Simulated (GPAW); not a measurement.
# Electron bands of Sr₂NH

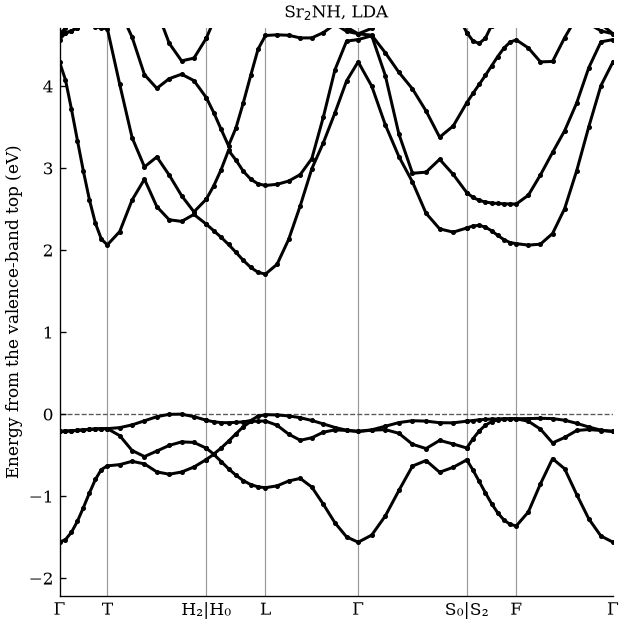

Sr₂NH, trigonal, space group R3̄m (No. 166); a = 3.813 Å and c = 18.907 Å. The bands below were calculated in GPAW with the LDA functional (a plane-wave cutoff of 600 eV). Dots are the computed points. Zero is the top of the valence band.

On the lines shown, the highest filled state is between H₂ and T (about 25 % of the way from H₂), the lowest empty one at L. The gap is 1.71 eV, only 6 meV less than the smallest vertical one. Another maximum, at L, lies only 6 meV lower. The top valence bands (3 of them) reach down to −1.6 eV. Gaps from LDA tend to fall short of measured ones, often by a third or more. The structure is taken as given: this run doesn't tell whether it is the form that the compound takes at room conditions.

| point | highest filled (eV) | lowest empty (eV) | difference (eV) |
| --- | --- | --- | --- |
| Γ | −0.21 | 4.29 | 4.51 |
| T | −0.18 | 2.06 | 2.24 |
| H₂ | −0.07 | 2.32 | 2.39 |
| H₀ | −0.07 | 2.32 | 2.39 |
| L | −0.01 | 1.71 | 1.71 |
| S₀ | −0.09 | 2.27 | 2.36 |
| S₂ | −0.09 | 2.27 | 2.36 |
| F | −0.06 | 2.08 | 2.13 |

Measured cost of this study's runs, whether or not they are used above (GPAW, LDA, Sr2HN, 4 atoms, cutoff 600 eV), all on 4 MPI ranks of Arm Neoverse V1, shared host:

| run | k-mesh | wall time |
| --- | --- | --- |
| SCF | 8×8×8 | 51 s |
| bands | – | 54 s |

Each time is that of one step. Some steps read the files of earlier runs, which need not all be listed here.
